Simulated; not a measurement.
# AlN (P6_3mc): V_N, q = +1

How does the lattice of AlN (P6_3mc) respond to V_N at charge +1, and which states lie at the filling edge? The model is a cell of 72 host atoms with 1 N taken out.

Main program and level: unnamed code; plane-wave PAW DFT, r2SCAN; relaxation and single points of a defect supercell at fixed charge in a uniform background.

### 1. Starting point

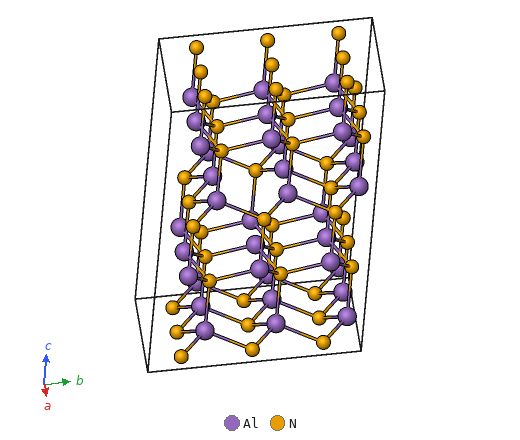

Start, viewed slightly off an axis; aluminium purple, nitrogen orange. Some periodic images of atoms are drawn too.

The cell holds 71 atoms: 36 Al and 35 N. Cell: a = 9.320 Å, b = 9.320 Å, c = 9.956 Å, α = 90.0°, β = 90.0°, γ = 120.0°. It derives from AlN (space group P6_3mc). Nearest the centre at fractional (0.556, 0.444, 0.440): Al26 at 1.89 Å, Al57 at 1.89 Å, Al34 at 1.89 Å, Al33 at 1.90 Å, N32 at 3.07 Å, N63 at 3.07 Å, N39 at 3.07 Å, N28 at 3.07 Å. The cell carries charge +1.

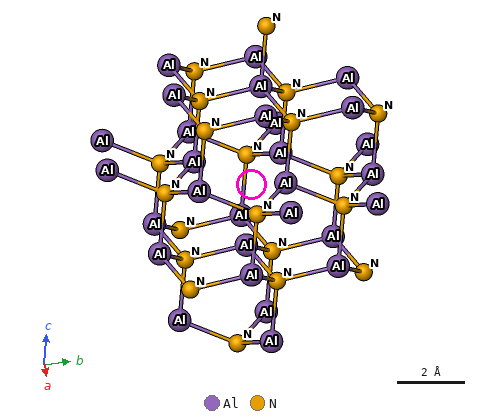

The atoms within 5 Å of the centre. A ring marks the centre wherever it is empty.

Coordinates:

```xyz
71
Lattice="9.3196 0.0000 0.0000 -4.6598 8.0710 0.0000 0.0000 0.0000 9.9565" Properties=species:S:1:pos:R:3 pbc="T T T"
Al    1.5533    0.8968    2.4852
Al    0.0000    1.7936    4.9743
N     1.5533    0.8968    4.3848
N     0.0000    1.7936    1.8957
Al    1.5533    0.8968    7.4634
Al    0.0000    1.7936    9.9525
N     1.5533    0.8968    9.3631
N     0.0000    1.7936    6.8739
Al    0.0000    3.5871    2.4852
Al   -1.5533    4.4839    4.9743
N     0.0000    3.5871    4.3848
N    -1.5533    4.4839    1.8957
Al    0.0000    3.5871    7.4634
Al   -1.5533    4.4839    9.9525
N     0.0000    3.5871    9.3631
N    -1.5533    4.4839    6.8739
Al   -1.5533    6.2774    2.4852
Al   -3.1065    7.1742    4.9743
N    -1.5533    6.2774    4.3848
N    -3.1065    7.1742    1.8957
Al   -1.5533    6.2774    7.4634
Al   -3.1065    7.1742    9.9525
N    -1.5533    6.2774    9.3631
N    -3.1065    7.1742    6.8739
Al    4.6598    0.8968    2.4852
Al    3.1065    1.7936    4.9743
N     4.6598    0.8968    4.3848
N     3.1065    1.7936    1.8957
Al    4.6598    0.8968    7.4634
Al    3.1065    1.7936    9.9525
N     4.6598    0.8968    9.3631
N     3.1065    1.7936    6.8739
Al    3.1065    3.5871    2.4852
Al    1.5533    4.4839    4.9743
N     1.5533    4.4839    1.8957
Al    3.1065    3.5871    7.4634
Al    1.5533    4.4839    9.9525
N     3.1065    3.5871    9.3631
N     1.5533    4.4839    6.8739
Al    1.5533    6.2774    2.4852
Al    0.0000    7.1742    4.9743
N     1.5533    6.2774    4.3848
N     0.0000    7.1742    1.8957
Al    1.5533    6.2774    7.4634
Al    0.0000    7.1742    9.9525
N     1.5533    6.2774    9.3631
N     0.0000    7.1742    6.8739
Al    7.7663    0.8968    2.4852
Al    6.2130    1.7936    4.9743
N     7.7663    0.8968    4.3848
N     6.2130    1.7936    1.8957
Al    7.7663    0.8968    7.4634
Al    6.2130    1.7936    9.9525
N     7.7663    0.8968    9.3631
N     6.2130    1.7936    6.8739
Al    6.2130    3.5871    2.4852
Al    4.6598    4.4839    4.9743
N     6.2130    3.5871    4.3848
N     4.6598    4.4839    1.8957
Al    6.2130    3.5871    7.4634
Al    4.6598    4.4839    9.9525
N     6.2130    3.5871    9.3631
N     4.6598    4.4839    6.8739
Al    4.6598    6.2774    2.4852
Al    3.1065    7.1742    4.9743
N     4.6598    6.2774    4.3848
N     3.1065    7.1742    1.8957
Al    4.6598    6.2774    7.4634
Al    3.1065    7.1742    9.9525
N     4.6598    6.2774    9.3631
N     3.1065    7.1742    6.8739
```

The host's dielectric constants go in as inputs: (4.49, 4.49, 4.72) for the electrons alone, (8.15, 8.15, 9.65) with the ions, computed on the host (DFPT, PBEsol, on the r2SCAN cell), and a cell off the functional's own equilibrium shifts the ionic part.

The cell's shortest repeat is 9.3 Å.

### 2. Relaxation, r2SCAN

Each atom starts 0.05 Å or so off its site in a random direction: a symmetric start keeps its symmetry, and would miss off-centre moves and Jahn–Teller distortions. Forces are taken at one point at (¼, ¼, ¼). The cell holds 1 electron fewer than the neutral one, with a uniform background that keeps it neutral on the whole.

Contents of qp1.relax/input.yaml:

```yaml
crystal:
  lattice:
    - [9.31956554, 9.0e-08, 0.0]
    - [-4.65978284, 8.07098046, 0.0]
    - [0.0, 0.0, 9.95647772]
  atoms:
    - { symbol: Al, position: [0.22222222, 0.11111111, 0.24960167] }
    - { symbol: Al, position: [0.11111111, 0.22222222, 0.49960167] }
    - { symbol: "N", position: [0.22222222, 0.11111111, 0.44039833] }
    - { symbol: "N", position: [0.11111111, 0.22222222, 0.19039833] }
    - { symbol: Al, position: [0.22222222, 0.11111111, 0.74960167] }
    - { symbol: Al, position: [0.11111111, 0.22222222, 0.99960167] }
    - { symbol: "N", position: [0.22222222, 0.11111111, 0.94039833] }
    - { symbol: "N", position: [0.11111111, 0.22222222, 0.69039833] }
    - { symbol: Al, position: [0.22222222, 0.44444444, 0.24960167] }
    - { symbol: Al, position: [0.11111111, 0.55555556, 0.49960167] }
    - { symbol: "N", position: [0.22222222, 0.44444444, 0.44039833] }
    - { symbol: "N", position: [0.11111111, 0.55555556, 0.19039833] }
    - { symbol: Al, position: [0.22222222, 0.44444444, 0.74960167] }
    - { symbol: Al, position: [0.11111111, 0.55555556, 0.99960167] }
    - { symbol: "N", position: [0.22222222, 0.44444444, 0.94039833] }
    - { symbol: "N", position: [0.11111111, 0.55555556, 0.69039833] }
    - { symbol: Al, position: [0.22222222, 0.77777778, 0.24960167] }
    - { symbol: Al, position: [0.11111111, 0.88888889, 0.49960167] }
    - { symbol: "N", position: [0.22222222, 0.77777778, 0.44039833] }
    - { symbol: "N", position: [0.11111111, 0.88888889, 0.19039833] }
    - { symbol: Al, position: [0.22222222, 0.77777778, 0.74960167] }
    - { symbol: Al, position: [0.11111111, 0.88888889, 0.99960167] }
    - { symbol: "N", position: [0.22222222, 0.77777778, 0.94039833] }
    - { symbol: "N", position: [0.11111111, 0.88888889, 0.69039833] }
    - { symbol: Al, position: [0.55555556, 0.11111111, 0.24960167] }
    - { symbol: Al, position: [0.44444444, 0.22222222, 0.49960167] }
    - { symbol: "N", position: [0.55555556, 0.11111111, 0.44039833] }
    - { symbol: "N", position: [0.44444444, 0.22222222, 0.19039833] }
    - { symbol: Al, position: [0.55555556, 0.11111111, 0.74960167] }
    - { symbol: Al, position: [0.44444444, 0.22222222, 0.99960167] }
    - { symbol: "N", position: [0.55555556, 0.11111111, 0.94039833] }
    - { symbol: "N", position: [0.44444444, 0.22222222, 0.69039833] }
    - { symbol: Al, position: [0.55555556, 0.44444444, 0.24960167] }
    - { symbol: Al, position: [0.44444444, 0.55555556, 0.49960167] }
    - { symbol: "N", position: [0.44444444, 0.55555556, 0.19039833] }
    - { symbol: Al, position: [0.55555556, 0.44444444, 0.74960167] }
    - { symbol: Al, position: [0.44444444, 0.55555556, 0.99960167] }
    - { symbol: "N", position: [0.55555556, 0.44444444, 0.94039833] }
    - { symbol: "N", position: [0.44444444, 0.55555556, 0.69039833] }
    - { symbol: Al, position: [0.55555556, 0.77777778, 0.24960167] }
    - { symbol: Al, position: [0.44444444, 0.88888889, 0.49960167] }
    - { symbol: "N", position: [0.55555556, 0.77777778, 0.44039833] }
    - { symbol: "N", position: [0.44444444, 0.88888889, 0.19039833] }
    - { symbol: Al, position: [0.55555556, 0.77777778, 0.74960167] }
    - { symbol: Al, position: [0.44444444, 0.88888889, 0.99960167] }
    - { symbol: "N", position: [0.55555556, 0.77777778, 0.94039833] }
    - { symbol: "N", position: [0.44444444, 0.88888889, 0.69039833] }
    - { symbol: Al, position: [0.88888889, 0.11111111, 0.24960167] }
    - { symbol: Al, position: [0.77777778, 0.22222222, 0.49960167] }
    - { symbol: "N", position: [0.88888889, 0.11111111, 0.44039833] }
    - { symbol: "N", position: [0.77777778, 0.22222222, 0.19039833] }
    - { symbol: Al, position: [0.88888889, 0.11111111, 0.74960167] }
    - { symbol: Al, position: [0.77777778, 0.22222222, 0.99960167] }
    - { symbol: "N", position: [0.88888889, 0.11111111, 0.94039833] }
    - { symbol: "N", position: [0.77777778, 0.22222222, 0.69039833] }
    - { symbol: Al, position: [0.88888889, 0.44444444, 0.24960167] }
    - { symbol: Al, position: [0.77777778, 0.55555556, 0.49960167] }
    - { symbol: "N", position: [0.88888889, 0.44444444, 0.44039833] }
    - { symbol: "N", position: [0.77777778, 0.55555556, 0.19039833] }
    - { symbol: Al, position: [0.88888889, 0.44444444, 0.74960167] }
    - { symbol: Al, position: [0.77777778, 0.55555556, 0.99960167] }
    - { symbol: "N", position: [0.88888889, 0.44444444, 0.94039833] }
    - { symbol: "N", position: [0.77777778, 0.55555556, 0.69039833] }
    - { symbol: Al, position: [0.88888889, 0.77777778, 0.24960167] }
    - { symbol: Al, position: [0.77777778, 0.88888889, 0.49960167] }
    - { symbol: "N", position: [0.88888889, 0.77777778, 0.44039833] }
    - { symbol: "N", position: [0.77777778, 0.88888889, 0.19039833] }
    - { symbol: Al, position: [0.88888889, 0.77777778, 0.74960167] }
    - { symbol: Al, position: [0.77777778, 0.88888889, 0.99960167] }
    - { symbol: "N", position: [0.88888889, 0.77777778, 0.94039833] }
    - { symbol: "N", position: [0.77777778, 0.88888889, 0.69039833] }
  host:
    repeats: [3, 3, 2]
    atoms:
      - { symbol: Al, position: [0.66666667, 0.33333333, 0.49920333] }
      - { symbol: Al, position: [0.33333333, 0.66666667, 0.99920333] }
      - { symbol: "N", position: [0.66666667, 0.33333333, 0.88079667] }
      - { symbol: "N", position: [0.33333333, 0.66666667, 0.38079667] }
total_charge: 1
basis:
  ecutwfc: 500
  xc_grid: 2
hamiltonian:
  xc: r2scan
  pseudopotentials: { kind: paw, paw: { folder: soft_1 } }
kpoints:
  mp_grid: { grid: [1, 1, 1], shift: [0.25, 0.25, 0.25] }
scf:
  occupations: { method: fixed }
  max_iter: 60
output:
  forces: true
  charged_corrections:
    epsilon: [4.49, 4.49, 4.72]
    static_epsilon: [8.15, 8.15, 9.65]
    defect_position: [0.555556, 0.444444, 0.440398]
relax:
  f_tol: 0.02
  max_steps: 80
  random_displacement: { amplitude: 0.05, seed: 6718 }
checkpoint:
  write: "../qp1.relax.run"
  compress: false
  write_wavefunctions: true
  write_every: 100000
```

On the command line:

```
$ dft run input.yaml --threads 4 --pin off --max-ram 7536MiB --backend cpu --events-out ev --progress --plain --runs-dir out
```

Numbers of over 12 decimals in the logs are rounded to 6 here.

Output:

```text
[... repeated set-up lines and file paths are left out, and long positions are rounded to six places ...]
Engine: dft, x86_64-unknown-linux-gnu
Pseudopotentials: kind: paw
Pseudopotential: Al, paw, valence charge 3, recommended cutoff 500 eV (meta_gga), soft_1/Al.paw
Pseudopotential: N, paw, valence charge 5, recommended cutoff 500 eV (meta_gga), soft_1/N.paw
Functional definition: r2SCAN
  parameter k0 = 0.174
  parameter k1 = 0.065
  parameter a1 = 4.9479
  exchange = r2scan_x(k0 = k0, k1 = k1, a1 = a1)
  correlation = r2scan_c
Crystal: 71 atoms, lattice volume = 748.907 Å³
Basis set: ecut = 500 eV, 18913 PW (Γ), exchange–correlation on 144×144×150 points (8 copies of the dense FFT grid, shifted against one another)
Bands: 212, of which v1, the nominal top of the filled ones, is band 141 counted from 1 (140 counted from 0)
Symmetry: 1 space group operations
k-points: 1
Non-local potential: Al, projectors of the file, l = 0: 2, l = 1: 2, l = 2: 1
Non-local potential: N, projectors of the file, l = 0: 2, l = 1: 2, l = 2: 1
PAW form: soft (Blöchl's): semilocal exchange-correlation on the pseudo side does not see the compensation charge
PAW frozen core: Al, regenerated for the run's functional (the file was generated under x = pbe(κ = 0.804, μ = 0.219515), c = pbe(β = 0.066725))
PAW frozen core: N, regenerated for the run's functional (the file was generated under x = pbe(κ = 0.804, μ = 0.219515), c = pbe(β = 0.066725))
PAW one-centre angular grid: Al, 302 points (default); XC on 160 Gauss nodes
PAW one-centre angular grid: N, 302 points (default); XC on 160 Gauss nodes
Initial density: superposition of atomic densities (chi_scale 0.1, normalization cell, long waves kept (reshape's long-wave potential 0.22 eV rms))
Initial wavefunctions: pseudopotential atomic-orbital guess
Functional: x = r2scan, c = r2scan; τ floored in thin density (d = 2e-4 eV/Å³)
SCF iter   1: F=—  HF=-33082.680958 eV  |F-HF|=—  |Δ(HF+E_count)|=         —  Δρ=1.37e-1  dr2=1.75e2  dr2_τ=1.96e1  ethr=3.10e-3  ⟨swp⟩=5.0  Hψ=728  notcnv=0  defer=68
preconditioner: auto → Resta (q_TF=auto, 2.318 Å⁻¹)  ε∞=3.3  [insulator: Δε(μ)=4.128 eV  Ē_g=15.139 eV  n_scr=144 (ndim 8)  ℏωp=22.8 eV  f_vac=0.000  ε∞_Penn≈3.3]
SCF iter   2: F=—  HF=-33039.232300 eV  |F-HF|=—  |Δ(HF+E_count)|=    4.34e1  Δρ=4.68e-2  dr2=1.08e1  dr2_τ=4.04e0  ethr=3.10e-3  ⟨swp⟩=4.0  Hψ=467  notcnv=0  defer=68
SCF iter   3: F=—  HF=-33043.042887 eV  |F-HF|=—  |Δ(HF+E_count)|=    3.81e0  Δρ=2.44e-2  dr2=2.89e0  dr2_τ=1.52e-1  ethr=3.10e-3  ⟨swp⟩=3.0  Hψ=329  notcnv=0  defer=68
SCF iter   4: F=—  HF=-33043.360199 eV  |F-HF|=—  |Δ(HF+E_count)|=   3.17e-1  Δρ=2.65e-3  dr2=4.60e-2  dr2_τ=5.50e-3  ethr=1.03e-3  ⟨swp⟩=3.0  Hψ=291  notcnv=0  defer=68
SCF iter   5: F=—  HF=-33043.356057 eV  |F-HF|=—  |Δ(HF+E_count)|=   4.14e-3  Δρ=1.04e-3  dr2=7.67e-3  dr2_τ=1.32e-3  ethr=1.63e-5  ⟨swp⟩=3.0  Hψ=290  notcnv=0  defer=69
SCF iter   6: F=—  HF=-33043.354543 eV  |F-HF|=—  |Δ(HF+E_count)|=   1.51e-3  Δρ=2.48e-4  dr2=5.72e-4  dr2_τ=2.70e-5  ethr=2.72e-6  ⟨swp⟩=2.0  Hψ=287  notcnv=0  defer=69
SCF iter   7: F=—  HF=-33043.354569 eV  |F-HF|=—  |Δ(HF+E_count)|=   2.54e-5  Δρ=5.74e-5  dr2=2.27e-5  dr2_τ=2.24e-6  ethr=2.03e-7  ⟨swp⟩=2.0  Hψ=288  notcnv=0  defer=69
SCF iter   8: F=-33043.354567 eV  HF=-33043.354569 eV  |F-HF|=2.91e-6  |Δ(HF+E_count)|=   8.81e-7  Δρ=2.58e-5  dr2=5.04e-6  dr2_τ=6.54e-7  ethr=3.55e-9  ⟨swp⟩=3.0  Hψ=498  notcnv=0
SCF 1 converged in 8 iterations: F = -33043.354567 eV  dr2 = 5.04e-6
  greatest PAW one-centre occupation: 0.802 electrons in one spin orbital (limit 2), on the N atom at site 27 (counted from 0), in its partial waves of l = 0
relax step   1: F+E_penalty+E_count = -33043.35456655 eV  Δ(F+E_penalty+E_count) = +0.000e0 eV  max|allowed force component| = 1.926e0 eV/Å  Δτ_max = 0.0000 Å  (8 SCF iters, dr2 threshold 1.00e-5 eV, accepted)
[... the SCF cycles and remarks between the steps are left out from here to the last step ...]
relax step   2: F+E_penalty+E_count = -33045.01812794 eV  Δ(F+E_penalty+E_count) = -1.664e0 eV  max|allowed force component| = 1.132e0 eV/Å  Δτ_max = 0.1032 Å  (6 SCF iters, dr2 threshold 1.00e-4 eV, accepted)
relax step   3: F+E_penalty+E_count = -33045.65663625 eV  Δ(F+E_penalty+E_count) = -6.385e-1 eV  max|allowed force component| = 7.128e-2 eV/Å  Δτ_max = 0.0457 Å  (5 SCF iters, dr2 threshold 8.01e-5 eV, accepted)
relax step   4: F+E_penalty+E_count = -33045.65978207 eV  Δ(F+E_penalty+E_count) = -3.146e-3 eV  max|allowed force component| = 4.878e-2 eV/Å  Δτ_max = 0.0132 Å  (6 SCF iters, accepted)
SCF iter   1: F=—  HF=-33045.660685 eV  |F-HF|=—  |Δ(HF+E_count)|=         —  Δρ=1.74e-4  dr2=3.37e-4  dr2_τ=6.05e-4  ethr=1.60e-6  ⟨swp⟩=5.0  Hψ=411  notcnv=0  defer=69
SCF iter   2: F=—  HF=-33045.660631 eV  |F-HF|=—  |Δ(HF+E_count)|=   5.35e-5  Δρ=9.78e-5  dr2=9.41e-5  dr2_τ=1.75e-6  ethr=1.20e-7  ⟨swp⟩=3.0  Hψ=326  notcnv=0  defer=66
SCF iter   3: F=—  HF=-33045.660095 eV  |F-HF|=—  |Δ(HF+E_count)|=   5.36e-4  Δρ=3.43e-5  dr2=8.03e-6  dr2_τ=1.56e-6  ethr=3.34e-8  ⟨swp⟩=2.0  Hψ=252  notcnv=0  defer=66
SCF iter   4: F=—  HF=-33045.660094 eV  |F-HF|=—  |Δ(HF+E_count)|=   8.16e-7  Δρ=9.72e-6  dr2=6.02e-7  dr2_τ=5.52e-8  ethr=2.85e-9  ⟨swp⟩=2.0  Hψ=285  notcnv=0  defer=66
SCF iter   5: F=-33045.660095 eV  HF=-33045.660095 eV  |F-HF|=1.52e-9  |Δ(HF+E_count)|=   1.85e-7  Δρ=2.13e-6  dr2=3.65e-8  dr2_τ=4.35e-9  ethr=3.55e-11  ⟨swp⟩=4.0  Hψ=574  notcnv=0
SCF 5 converged in 5 iterations: F = -33045.660095 eV  dr2 = 3.65e-8
relax step   5: F+E_penalty+E_count = -33045.66009463 eV  Δ(F+E_penalty+E_count) = -3.126e-4 eV  max|allowed force component| = 1.240e-2 eV/Å  Δτ_max = 0.0063 Å  (5 SCF iters, accepted)
NSCF: frozen V_eff on 1 k-points
the band table was solved once a step of the walk had ended and its energy, with any forces and stress, was formed, with the checks that follow a solve (1185 applications of the Hamiltonian). They found nothing against the state; [...]
iter 1 solved again at ethr=1.28e-11 eV; its pass at ethr=3.10e-3 eV (dr2=3.62e-8 eV) is discarded
SCF iter   1: F=—  HF=-33045.660095 eV  |F-HF|=—  |Δ(HF+E_count)|=         —  Δρ=2.13e-6  dr2=3.65e-8  dr2_τ=4.35e-9  ethr=1.28e-11  ⟨swp⟩=1.0  Hψ=589  notcnv=0
SCF iter   2: F=-33045.660095 eV  HF=-33045.660095 eV  |F-HF|=5.31e-9  |Δ(HF+E_count)|=   5.64e-9  Δρ=1.15e-6  dr2=1.07e-8  dr2_τ=5.16e-10  ethr=1.28e-11  ⟨swp⟩=3.0  Hψ=469  notcnv=0
SCF 6 converged in 2 iterations: F = -33045.660095 eV  dr2 = 1.07e-8
NSCF: frozen V_eff on 1 k-points
the band table was solved once a step of the walk had ended and its energy, with any forces and stress, was formed, with the checks that follow a solve (769 applications of the Hamiltonian). They found nothing against the state; [...]
SCF converged after 2 iterations
Free energy (F): -33045.660095 eV
Harris-Foulkes:  -33045.660095 eV  (|F-HF|=5.31e-9)
Internal energy: -33045.660095 eV  (E = F + TS)
E sigma→0 (E₀):  -33045.660095 eV
Fermi energy:    7.278004 eV
--- Per-component energies (eV) ---
  E_band       = 381.176545
  E_kinetic    = 5526.955790
  E_local      = -7636.056878  (includes V_loc(G=0)·N_el)
  E_nonlocal   = 1533.102749
  E_hartree    = 2870.852172
  E_xc         = -3394.824117
  E_vxc        = -4142.717606  (∫ρ·V_xc dr)
  E_paw        = -21647.441057  (= ΣΔE_a)
  E_vpaw       = -862.515894  (= ΣTr[D̂ρ^β])
  E_aug_tail   = 0.000444  (compensation charges beyond the density's cutoff)
  E_vtau       = 220.703362  (kinetic-family band-sum trace: ∫τ·v_τ [+ j·A + Jᵃ·Aᵃ] dr)
  E_ewald      = -10295.050539
  E_core_change = -3.198660  (= ΣΔE_core)
  E_smearing   = -0.000000  (= −TS)
  E_closure    = 0.000000  (closes the sum)
  E_deformation_potential = 17.095133  (in the stress; not in F)
  Σ components = -33045.660095   (vs F -33045.660095, Δ=0.00e0)
--- Forces (eV/Å), atoms counted from 1 ---
  atom   1  Al    -0.00266296     0.00211841     0.00954961
  atom   2  Al     0.00487905    -0.00042989    -0.00720565
  [... 23 atoms left out ...]
  atom  26  Al     0.00162841     0.00854968     0.00125176
  [... 1 atom left out ...]
  atom  28  N      0.00354150    -0.00216880    -0.01077873
  [... 3 atoms left out ...]
  atom  32  N      0.00365057    -0.00515860     0.01072276
  atom  33  Al    -0.00508972    -0.00211168     0.00043491
  atom  34  Al     0.00632779    -0.00650215     0.00270504
  atom  35  N      0.00274889     0.00316843    -0.00958514
  [... 3 atoms left out ...]
  atom  39  N     -0.00045336     0.00257344     0.00817336
  [... 17 atoms left out ...]
  atom  57  Al    -0.00757386    -0.00355610    -0.00476835
  [... 1 atom left out ...]
  atom  59  N      0.00993199     0.00455341    -0.00839872
  [... 3 atoms left out ...]
  atom  63  N      0.00770688     0.00154971     0.00961767
  [... 8 atoms left out ...]
  max |Σ_I F_I| component: 1.54e-2 eV/Å
--- Charged-cell corrections in eV (Makov–Payne, q = +1.000 e, ε = [8.150, 8.150, 9.650]) ---
  F (periodic)     = -33045.660095  (uncorrected; the corrections below are reported, never added to it)
  E_corr1          = +0.262777  (monopole, q²α_M/2ε̄L, of the cell on which ε is isotropic)
  F Makov-Payne    = -33045.397317  (F + E_corr1; no measured alignment; for a localised charge, not one spread in a band: unchecked)
  no potential alignment in this run, which stands beside a crystal: run the host's input off dft write-host-input, and read the two finished runs by dft place-levels (neither reads a slab, a wire or a sheet, whose cell leaves a vacuum)
--- Band table (eV) ---
  k-point 0: bands = ["-8.8072", "-8.5009", "-8.4900", "-8.3596", [... 204 left out ...] "17.6191", "17.6423", "17.6644", "17.6885"]
--- Relaxed structure (5 steps of the walk, 5 accepted, 0 SCFs on fresh bases) ---
  F+E_penalty+E_count = -33045.66009463 eV   max|allowed force component| = 1.240e-2 eV/Å
  atoms:
    - { symbol: Al, position: [0.220866, 0.111358, 0.249700] }
    - { symbol: Al, position: [0.110250, 0.222280, 0.500741] }
    [... 23 atoms left out ...]
    - { symbol: Al, position: [0.441276, 0.217031, 0.501066] }
    [... 1 atom left out ...]
    - { symbol: N, position: [0.444435, 0.222952, 0.192486] }
    [... 3 atoms left out ...]
    - { symbol: N, position: [0.444963, 0.224065, 0.689497] }
    - { symbol: Al, position: [0.555352, 0.445240, 0.241501] }
    - { symbol: Al, position: [0.441494, 0.559187, 0.501297] }
    - { symbol: N, position: [0.444424, 0.556109, 0.192114] }
    [... 3 atoms left out ...]
    - { symbol: N, position: [0.444962, 0.555665, 0.689754] }
    [... 17 atoms left out ...]
    - { symbol: Al, position: [0.783636, 0.559368, 0.501132] }
    [... 1 atom left out ...]
    - { symbol: N, position: [0.777597, 0.556160, 0.192506] }
    [... 3 atoms left out ...]
    - { symbol: N, position: [0.776573, 0.555639, 0.689568] }
    [... 8 atoms left out ...]
```

The job ended after 99 s (4 threads of Intel Xeon Platinum 8259CL at 2.50GHz (Skylake/Cascade Lake), shared host; peak memory 1.6 GiB; 5.4 min of CPU time).

(Continued in part 2 of 3.)

[Logs are printed without paths, hosts, clocks, repeated set-up lines and the standing remarks that a program may print on its own settings, such as how far it seeks lower states.]

[Hosts, paths, dates, database ids (printed as entryN), source tags and the programs' standing remarks are cut or masked in the printed files.]

[A defect's name tells the site on which it was built; relaxed atoms can leave that site.]

[For some hosts the program warned that the k-mesh of the response run may be too coarse for force constants and the static dielectric constant; such warnings are not shown here.]
